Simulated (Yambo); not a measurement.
System: zincblende BAs, space group F-43m, 2 atoms in the primitive cell; cubic a = 4.777 Å. Starting point: LDA, PseudoDojo 0.4.1 SR LDA stringent, no spin polarisation, no spin-orbit coupling, 6×6×6 k mesh, 1361 eV cutoff, fixed occupations (Yambo 5.3.0). Many-body step: G0W0 with frequency dependence of W plasmon pole, bands in the response 163, bands in the self-energy 163, cutoff of the response matrix 12 Ry and cutoff of exchange and Vxc 100 Ry.

In LDA the smallest gap over these k points is 1.24 eV, with direct gaps of 3.26 eV at Γ and 4.69 eV at (0.00, 0.33, 0.33).

### What does G0W0 give?

Over the k points that were corrected, the smallest gap goes from 1.24 eV in LDA (Γ to (0.00, 0.33, 0.33)) to 1.95 eV in G0W0 (Γ to (0.00, 0.33, 0.33)), a change of +0.71 eV (+57 %). Counted from the valence top, the lowest empty level moves by +0.92 eV at Γ and +0.71 eV at (0.00, 0.33, 0.33): a spread of 0.21 eV on a mean of 0.81 eV, so one scissor shift describes this level only roughly. Only two empty levels a point were corrected, so a higher one could drop under them. The top filled level also moves against the valence top, by −0.14 eV at (0.00, 0.33, 0.33). The quasiparticle weight (renormalisation factor) lies between 0.79 and 0.81 for the top filled and first empty levels.

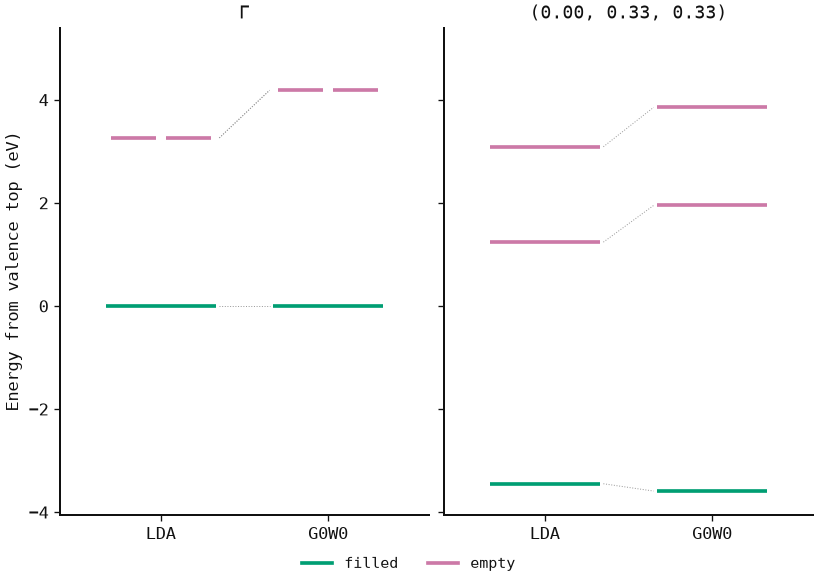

Levels at Γ and (0.00, 0.33, 0.33) in LDA and in G0W0, each set counted from its own valence top. Only the states that were corrected are drawn, so degenerate partners can be missing.

| k point | LDA direct gap (eV) | G0W0 direct gap (eV) |
| --- | --- | --- |
| Γ | 3.26 | 4.18 |
| (0.00, 0.33, 0.33) | 4.69 | 5.54 |

This k mesh misses the band edges, so its gaps are larger than the crystal's. Spin-orbit coupling is left out, which matters for As. The k mesh is thin for GW. Bands, cutoffs and mesh are finite, so these values aren't at the basis limit.

Run time: the Yambo run behind this (2 atoms in its input) took 91 min on one thread of Intel Xeon at 2.5 GHz (Skylake/Cascade Lake). The host was shared with other jobs, which can slow a run. The ground-state run before it isn't counted.
